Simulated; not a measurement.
## Single-point calculation, with input and output: Si

- system: Si (slab, 19 atoms in the cell)
- method: DFT, PBEsol, plane waves, PAW, no spin polarisation

The structure derives from an entry of the Crystallography Open Database. Figures and captions count atoms from 1; the log counts them from 0 in places.

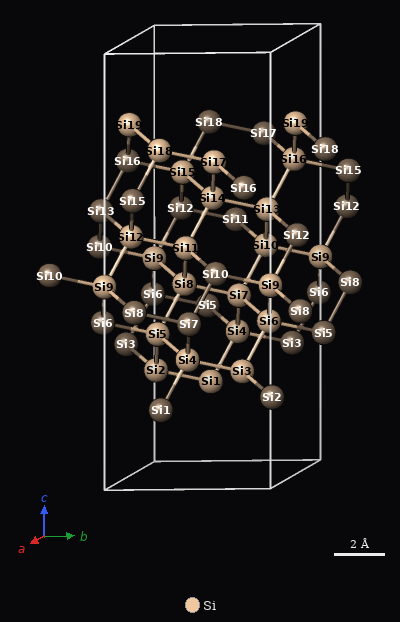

Figure 1. The input geometry (ball-and-stick view of the cell of the calculation, with the vacuum cut short, seen slightly off an axis; neighbours outside the cell are drawn fainter; atoms are numbered from 1 in the order of the input). An atom can appear more than once, as a periodic image.

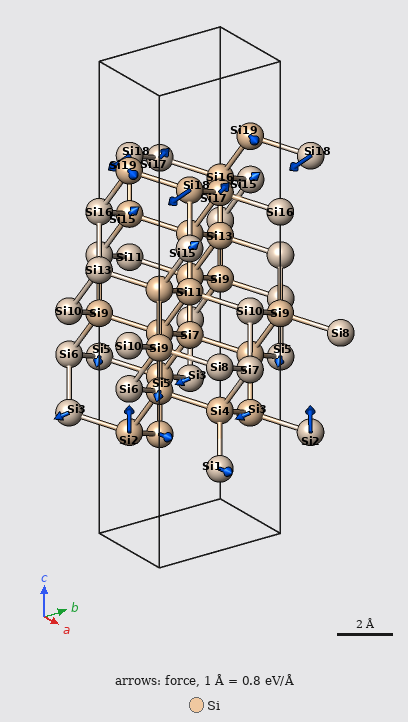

Figure 2. Forces on the atoms as blue arrows (ball-and-stick view of the cell of the calculation, with the vacuum cut short, seen slightly off an axis; neighbours outside the cell are drawn fainter; atoms are numbered from 1 in the order of the input); the smallest are left out. The largest act on Si2, Si18 (1.06 eV/Å); Si1, Si19 (0.72 eV/Å); Si3, Si17 (0.51 eV/Å); Si5, Si15 (0.42 eV/Å). The geometry is not a stationary point of this energy.

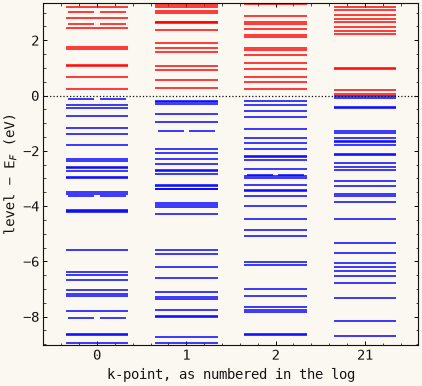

Figure 3. Kohn–Sham levels near the Fermi level (dotted) at the few k-points that the log prints; levels within 0.02 eV of each other stand side by side. Among these points the highest filled and lowest empty levels are 0.06 eV apart; the gap on the full mesh, 0.02 eV, has an edge at a point that isn't printed.

The input that produced these results follows, with the program's output.

## Input file
```yaml
crystal:
  lattice:
    - [5.4330080418, 0.0, 0.0]
    - [-2.7165040209, 6.0742876518, 0.0]
    - [0.0, 0.0, 25.9337177733]
  atoms:
    - { symbol: Si, position: [0.2, 0.4, 0.2891987977] }
    - { symbol: Si, position: [0.3, 0.1, 0.3126211535] }
    - { symbol: Si, position: [0.9, 0.8, 0.3360435093] }
    - { symbol: Si, position: [0.0, 0.5, 0.3594658651] }
    - { symbol: Si, position: [0.6, 0.2, 0.3828882209] }
    - { symbol: Si, position: [0.7, 0.9, 0.4063105768] }
    - { symbol: Si, position: [0.3, 0.6, 0.4297329326] }
    - { symbol: Si, position: [0.4, 0.3, 0.4531552884] }
    - { symbol: Si, position: [0.0, 0.0, 0.4765776442] }
    - { symbol: Si, position: [0.1, 0.7, 0.5] }
    - { symbol: Si, position: [0.7, 0.4, 0.5234223558] }
    - { symbol: Si, position: [0.8, 0.1, 0.5468447116] }
    - { symbol: Si, position: [0.4, 0.8, 0.5702670674] }
    - { symbol: Si, position: [0.5, 0.5, 0.5936894232] }
    - { symbol: Si, position: [0.1, 0.2, 0.6171117791] }
    - { symbol: Si, position: [0.2, 0.9, 0.6405341349] }
    - { symbol: Si, position: [0.8, 0.6, 0.6639564907] }
    - { symbol: Si, position: [0.9, 0.3, 0.6873788465] }
    - { symbol: Si, position: [0.5, 0.0, 0.7108012023] }
basis:
  ecutwfc: 420
  ecutrho_ratio: 6
kpoints:
  mp_grid: { grid: [7, 6, 1] }
hamiltonian:
  xc: pbesol
scf:
  occupations: { method: gaussian, width: 0.05 }
  lower_state_search: standard
  n_extra_bands: 16
output:
  forces: true
  eigenvalues: true
  stress: true
efield:
  axis: 3
  dipole_correction: true
  ramp_width: 0.04
```

Command:
```bash
dft run input.yaml --threads 2 --pin off --max-ram 5120MiB --backend cpu --events-out ev --progress --plain --runs-dir out
```

## Log
```
scf.n_extra_bands = 16 over 38 filled bands (N_el = 76.0): the run solves 54 bands
Engine: dft, x86_64-unknown-linux-gnu
Pseudopotentials: kind: paw
Pseudopotential: Si, paw, valence charge 4, recommended cutoff 420 eV (normal), Si.paw
Functional definition: PBEsol
  exchange = pbesol_x
  correlation = pbesol_c
Crystal: 19 atoms, lattice volume = 855.856 Å³
Basis set: ecut = 420 eV, 16627 PW (Γ), exchange–correlation on 90×120×432 points (8 copies of the dense FFT grid, shifted against one another)
Bands: 54, of which v1, the nominal top of the filled ones, is band 38 counted from 1 (37 counted from 0)
Symmetry: 1 space group operations
k-points: 22 of 42 (time reversal used)
Non-local potential: Si, projectors of the file, l = 0: 2, l = 1: 2, l = 2: 2
PAW form: soft (Blöchl's): semilocal exchange-correlation on the pseudo side does not see the compensation charge
PAW frozen core: Si, regenerated for the run's functional, and the local potential with it (the file was generated under x = pbe(κ = 0.804, μ = 0.2195149727645171), c = pbe(β = 0.06672455060314922))
PAW one-centre angular grid: Si, 110 points (default); XC on 64 Gauss nodes
Initial density: superposition of atomic densities (neutral atoms: chi_scale 0, normalization atom), corrected by the library's trained network
Initial wavefunctions: pseudopotential atomic-orbital guess
Functional: x = pbesol(κ = 0.804, μ = 0.12345679012345678), c = pbesol(β = 0.046)
SCF iter   1: F=—  HF=-11799.584056 eV  |F-HF|=—  |Δ(HF+E_count)|=         —  Δρ=4.62e-3  dr2=4.59e-1  ethr=1.77e-3  p=0.000 e·Å  D=5.41e-14 V/Å  ΔV_dip=-0.00 eV  dr2_dipole=2.58e-6  V_vac-E_F(+/−)=5.08/5.08 eV  ⟨swp⟩=9.1  Hψ=7351  notcnv=0  defer=65
efield: sawtooth ramp at fractional position 0.9800 (placed from the atoms, in the widest stretch of the axis that holds none; the zero of the levels goes with the place), width 0.0400; the density the first Hamiltonian is built on has a dipole p = 0.000 e·Å; the dipole correction subtracts the counter field D = 5.41e-14 V/Å, which shifts the + side's vacuum level by -0.00 eV against the − side's; the planar-averaged density in the ramp window peaks in size at 1.1e-5 e/Å³
preconditioner: auto → LDOS  [insulator: Δε(μ)=0.063 eV  Ē_g=6.948 eV  σ=0.050 eV  W_gap=0.62  n_scr=84 (ndim 8)  ℏωp=11.1 eV  f_vac=0.455  D(μ)=3.32/eV (n_scr^D=6)  ε∞_Penn≈3.5  β→1.0]
SCF iter   2: F=—  HF=-11799.537930 eV  |F-HF|=—  |Δ(HF+E_count)|=   4.61e-2  Δρ=2.97e-3  dr2=2.45e-1  ethr=6.04e-4  p=0.001 e·Å  D=1.73e-4 V/Å  ΔV_dip=-0.00 eV  dr2_dipole=3.40e-3  V_vac-E_F(+/−)=5.11/5.11 eV  ⟨swp⟩=4.0  Hψ=2453  notcnv=0  defer=205
SCF iter   3: F=—  HF=-11799.503105 eV  |F-HF|=—  |Δ(HF+E_count)|=   3.48e-2  Δρ=5.91e-4  dr2=7.46e-3  ethr=3.23e-4  p=-0.000 e·Å  D=-5.19e-5 V/Å  ΔV_dip=0.00 eV  dr2_dipole=9.19e-6  V_vac-E_F(+/−)=5.13/5.12 eV  ⟨swp⟩=3.5  Hψ=1831  notcnv=0  defer=205
SCF iter   4: F=—  HF=-11799.502652 eV  |F-HF|=—  |Δ(HF+E_count)|=   4.52e-4  Δρ=1.57e-4  dr2=5.14e-4  ethr=9.81e-6  p=-0.000 e·Å  D=-3.05e-5 V/Å  ΔV_dip=0.00 eV  dr2_dipole=2.71e-6  V_vac-E_F(+/−)=5.14/5.14 eV  ⟨swp⟩=2.6  Hψ=1759  notcnv=0  defer=205
SCF iter   5: F=—  HF=-11799.502644 eV  |F-HF|=—  |Δ(HF+E_count)|=   7.86e-6  Δρ=5.57e-5  dr2=5.91e-5  ethr=6.76e-7  p=-0.000 e·Å  D=-2.63e-5 V/Å  ΔV_dip=0.00 eV  dr2_dipole=8.30e-7  V_vac-E_F(+/−)=5.14/5.14 eV  ⟨swp⟩=2.0  Hψ=1679  notcnv=0  defer=205
SCF iter   6: F=—  HF=-11799.502609 eV  |F-HF|=—  |Δ(HF+E_count)|=   3.53e-5  Δρ=2.11e-5  dr2=9.74e-6  ethr=7.77e-8  p=-0.000 e·Å  D=-2.48e-5 V/Å  ΔV_dip=0.00 eV  dr2_dipole=8.69e-8  V_vac-E_F(+/−)=5.14/5.14 eV  ⟨swp⟩=2.3  Hψ=1884  notcnv=0  defer=205
SCF iter   7: F=—  HF=-11799.502610 eV  |F-HF|=—  |Δ(HF+E_count)|=   6.27e-7  Δρ=7.85e-6  dr2=1.37e-6  ethr=1.28e-8  p=-0.000 e·Å  D=-2.43e-5 V/Å  ΔV_dip=0.00 eV  dr2_dipole=1.20e-9  V_vac-E_F(+/−)=5.14/5.14 eV  ⟨swp⟩=2.0  Hψ=1745  notcnv=0  defer=205
SCF iter   8: F=—  HF=-11799.502610 eV  |F-HF|=—  |Δ(HF+E_count)|=   2.97e-7  Δρ=3.25e-6  dr2=2.74e-7  ethr=1.81e-9  p=-0.000 e·Å  D=-2.29e-5 V/Å  ΔV_dip=0.00 eV  dr2_dipole=6.67e-10  V_vac-E_F(+/−)=5.14/5.14 eV  ⟨swp⟩=2.0  Hψ=1779  notcnv=0  defer=205
SCF iter   9: F=-11799.502610 eV  HF=-11799.502610 eV  |F-HF|=8.88e-9  |Δ(HF+E_count)|=   4.67e-8  Δρ=1.16e-6  dr2=2.76e-8  ethr=1.32e-10  p=-0.000 e·Å  D=-2.22e-5 V/Å  ΔV_dip=0.00 eV  dr2_dipole=2.35e-11  V_vac-E_F(+/−)=5.14/5.14 eV  ⟨swp⟩=19.3  Hψ=7967  notcnv=0
SCF 1 converged in 9 iterations: F = -11799.502610 eV  dr2 = 2.76e-8
  greatest PAW one-centre occupation: 0.697 electrons in one spin orbital (limit 2), on the Si atom at site 18 (counted from 0), in its partial waves of l = 0
SCF converged after 9 iterations
Free energy (F): -11799.502610 eV
Harris-Foulkes:  -11799.502610 eV  (|F-HF|=8.88e-9)
Internal energy: -11799.492622 eV  (E = F + TS)
E sigma→0 (E₀):  -11799.497616 eV
Entropy (-TS):   -0.009988 eV (-0.526 meV/atom)
Fermi energy:    -0.128254 eV
Dipole field:    D = -0.000019 V/Å  (p = -0.000090 e·Å, saw-weighted, corrected)
Work function:   Φ+ = 5.1443 eV   Φ− = 5.1438 eV
Levels:          The Fermi level and band energies are counted from a zero that moves with the ramp; work functions are not
--- Per-component energies (eV) ---
  E_band       = -370.010017
  E_kinetic    = 744.546677
  E_local      = -21272.985158  (includes V_loc(G=0)·N_el)
  E_nonlocal   = 494.070148
  E_hartree    = 10290.807435
  E_xc         = -1027.018608
  E_vxc        = -873.642078  (∫ρ·V_xc dr)
  E_paw        = -9476.503392  (= ΣΔE_a)
  E_vpaw       = -43.614572  (= ΣTr[D̂ρ^β])
  E_aug_tail   = 0.000033  (compensation charges beyond the density's cutoff)
  E_efield     = 0.000000  (sawtooth field / dipole correction)
  E_vefield    = 0.000000  (∫n·V_field dr)
  E_ewald      = 8446.990591
  E_core_change = 0.599652  (= ΣΔE_core)
  E_smearing   = -0.009988  (= −TS)
  E_closure    = 0.000000  (closes the sum)
  Σ components = -11799.502610   (vs F -11799.502610, Δ=0.00e0)
--- Forces (eV/Å), atoms counted from 1 ---
  atom   1  Si     0.71624432     0.09765893     0.02197290
  atom   2  Si    -0.79207650     0.34697672     0.60394766
  atom   3  Si    -0.20679300    -0.41075882    -0.21141398
  atom   4  Si    -0.00190544     0.05835921    -0.05257892
  atom   5  Si     0.25558906    -0.21371046    -0.25972939
  atom   6  Si     0.03977702     0.12125935    -0.14061221
  atom   7  Si     0.10363897    -0.06086979    -0.02956787
  atom   8  Si    -0.18225221     0.02393857    -0.01831093
  atom   9  Si     0.08732412     0.00395756    -0.00136324
  atom  10  Si    -0.03714599     0.00010951     0.00010622
  atom  11  Si     0.08795587    -0.00577511     0.00113710
  atom  12  Si    -0.18204849    -0.02133129     0.01834789
  atom  13  Si     0.10096985     0.06040873     0.02951294
  atom  14  Si     0.04208929    -0.12049247     0.14228595
  atom  15  Si     0.25449120     0.21380500     0.25950624
  atom  16  Si    -0.00225070    -0.05794773     0.05372278
  atom  17  Si    -0.20746266     0.41012425     0.20860422
  atom  18  Si    -0.79136925    -0.34676923    -0.60653212
  atom  19  Si     0.71520523    -0.09894573    -0.01903494
  max |Σ_I F_I| component: 1.93e-5 eV/Å
--- Stress (GPa, compression-positive) ---
       -1.302367      -0.000487      -0.001543
       -0.000487      -1.252764      -0.095173
       -0.001543      -0.095173      -0.283731
  P = ⅓ Tr σ = -0.9463 GPa (-9.463 kbar)
--- Band table (eV; the first three rows and the last of 22) ---
  k-point 0: bands = ["-11.8614", "-11.1766", "-10.2107", "-9.0785", "-8.7775", "-8.7517", "-8.1864", "-8.1792", "-7.9396", "-7.3685", "-7.2987", "-7.1811", "-6.7944", "-6.6179", "-6.5214", "-5.7335", "-4.3531", "-4.3191", "-4.2725", "-3.7723", "-3.7643", "-3.6771", "-3.6328", "-3.1009", "-3.0592", "-2.8475", "-2.7514", "-2.7236", "-2.4868", "-2.4127", "-1.9276", "-1.5069", "-1.3188", "-0.8573", "-0.5697", "-0.4693", "-0.2570", "-0.2432", "0.1138", "0.5620", "0.9276", "0.9695", "1.5682", "1.6177", "2.3054", "2.4589", "2.4738", "2.6763", "2.8884", "2.9042", "3.0876", "3.2239", "3.6025", "3.7183"]
  k-point 1: bands = ["-11.7648", "-11.0825", "-10.1247", "-9.5889", "-9.0655", "-8.8765", "-8.1527", "-8.1017", "-7.8907", "-7.5046", "-7.4017", "-7.2281", "-6.7174", "-6.3168", "-5.8444", "-5.7264", "-4.4271", "-4.1558", "-4.0909", "-4.0054", "-3.5153", "-3.4942", "-3.4138", "-3.3637", "-2.9830", "-2.8728", "-2.8140", "-2.6142", "-2.4347", "-2.1934", "-2.0699", "-1.4210", "-1.4088", "-1.0917", "-0.7865", "-0.4297", "-0.3480", "-0.3094", "0.1545", "0.4301", "0.7965", "0.9436", "1.4661", "1.5902", "1.7911", "2.2431", "2.4923", "2.5168", "2.5403", "2.8667", "2.9286", "3.0685", "3.1414", "3.3456"]
  k-point 2: bands = ["-11.4774", "-10.8042", "-10.3681", "-9.8628", "-9.7056", "-8.8012", "-8.7624", "-7.9608", "-7.8828", "-7.7833", "-7.3940", "-7.1405", "-6.2504", "-6.1490", "-5.2093", "-4.9791", "-4.5975", "-4.1071", "-3.7740", "-3.5875", "-3.5343", "-3.3738", "-3.1112", "-3.0334", "-3.0073", "-2.9937", "-2.7875", "-2.4595", "-2.3629", "-2.3134", "-2.0709", "-1.8273", "-1.6753", "-1.3529", "-0.9199", "-0.6945", "-0.4649", "-0.3399", "0.0948", "0.3802", "0.5551", "0.8307", "1.0537", "1.3538", "1.5337", "1.6117", "1.9777", "2.0473", "2.2927", "2.4634", "2.5248", "2.7424", "3.1757", "3.2575"]
  k-point 21: bands = ["-11.0707", "-10.4516", "-9.9191", "-9.7350", "-9.6922", "-9.3835", "-9.2258", "-8.8440", "-8.2713", "-7.4602", "-6.8923", "-6.6584", "-6.4784", "-6.3255", "-6.1927", "-5.8206", "-5.4773", "-4.5811", "-3.9792", "-3.7674", "-3.6942", "-3.3938", "-3.2190", "-2.8121", "-2.7295", "-2.5530", "-2.2744", "-2.2246", "-1.9007", "-1.8236", "-1.7562", "-1.6593", "-1.4846", "-1.4249", "-0.5821", "-0.5417", "-0.2121", "-0.1470", "-0.0836", "0.0842", "0.8442", "0.8655", "2.1103", "2.2253", "2.3609", "2.5386", "2.6363", "2.7958", "2.9750", "3.0723", "3.2774", "3.4135", "3.5532", "3.7692"]
```

## Summary

```csv
quantity,value
outcome,converged
electrons treated,76
free energy,−11799.5026 eV
Fermi energy,−0.128 eV
gap on the k-point mesh,0.02 eV
largest force (length of the vector),1.056 eV/Å
hardware,"2 threads of Intel Xeon (Sapphire Rapids), 32 GiB of memory available, shared host"
wall time,42 s (CPU time 83 s)
peak memory,1.6 GiB
```

## Remarks

Settings chosen away from the usual ones: scf.lower_state_search set to standard; basis.ecutrho_ratio set to 6; scf.n_extra_bands set to 16.
